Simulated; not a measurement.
**Single-point calculation, with input and output: GaSiH$_{5}$**

GaSiH$_{5}$, computed with RKS PBE0-D4/def2-TZVPP.

The geometry comes from this level: PBE0-D4/def2-TZVP.

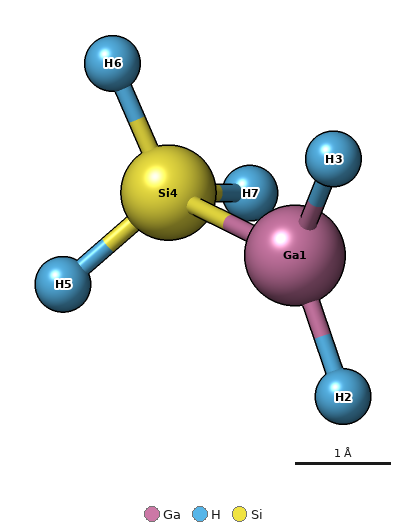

Figure 1. The input geometry (ball-and-stick view, seen at a tilt; atoms are numbered from 1 in the order of the input). Sticks mark near contacts.

### Input file
```yaml
crystal:
  periodic: [false, false, false]
  atoms:
    - {symbol: Ga, position_ang: [-0.150780, -1.362146, -0.094207]}
    - {symbol: H, position_ang: [-0.721794, -1.818407, -1.487698]}
    - {symbol: H, position_ang: [-0.488869, -2.234780, 1.169697]}
    - {symbol: Si, position_ang: [1.231224, 0.611426, 0.044091]}
    - {symbol: H, position_ang: [0.602792, 1.754058, -0.677075]}
    - {symbol: H, position_ang: [1.507887, 1.042687, 1.441443]}
    - {symbol: H, position_ang: [2.540921, 0.336926, -0.615584]}
basis:
  gaussian: {orbitals: def2-TZVPP}
hamiltonian: {xc: pbe0, dispersion: d4}
output: {orbitals: {seedname: orbitals}}
```

Launch command:
```bash
dft run in.yaml --threads 8 --pin off --events-out ev --progress --plain --max-ram 19148MiB
```

### Log
```
Functional definition: PBE0
  name "PBE0"
  cite "Adamo & Barone, J. Chem. Phys. 110, 6158 (1999) doi:10.1063/1.478522"
  cite "Perdew, Burke & Ernzerhof, Phys. Rev. Lett. 77, 3865 (1996) doi:10.1103/PhysRevLett.77.3865"
  parent pbe
  parameter a = 0.25
  parameter kappa = 0.804
  parameter beta = 0.06672455060314922
  exchange = (1 - a)*pbe_x(kappa = kappa, mu = beta*pi^2/3) + a*exact_x
  correlation = pbe_c(beta = beta)
999 factors; their error is unknown
mean field evaluation 1: about -60325.1559 eV, gradient 2.4e1 eV
mean field evaluation 2: about -60325.2912 eV, gradient 2.9e1 eV
mean field evaluation 4: about -60326.0625 eV, gradient 7.3e-1 eV
mean field evaluation 8: about -60326.2645 eV, gradient 7.7e-3 eV
mean field -60326.26449547 eV, -2216.9493295977 hartree, gradient 2.7e-5 eV, S^2 0.000000; 0 other end points of the search recorded, 0 dependent functions left out
reference -60326.26452881 eV, -2216.9493308230 hartree; 25, 25 occupied and 135, 135 virtual orbitals, 999 factors
Total energy: -60326.36214440 eV, -2216.9529181297 hartree
```

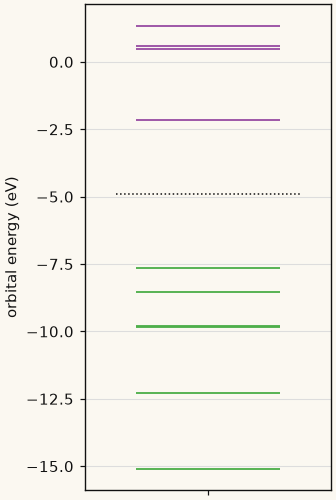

Figure 2. Orbital energies near the frontier; the dotted line parts filled from empty levels, and levels within 0.02 eV of each other stand side by side. Highest filled −7.64 eV, lowest empty −2.15 eV, 5.49 eV apart.

### Key numbers

| quantity | value |
| --- | --- |
| outcome | converged |
| total energy | −60326.3621 eV |
| mean-field energy | −60326.2645 eV |
| dispersion energy | −0.0976 eV |
| SCF solution under orbital rotations | stable |
| HOMO | −7.64 eV |
| LUMO | −2.15 eV |
| hardware | 8 threads of Arm Neoverse V2, 23 GiB of memory available, shared host |
| wall time | 0.6 s (CPU time 3.5 s) |
| peak memory | 0.46 GiB |
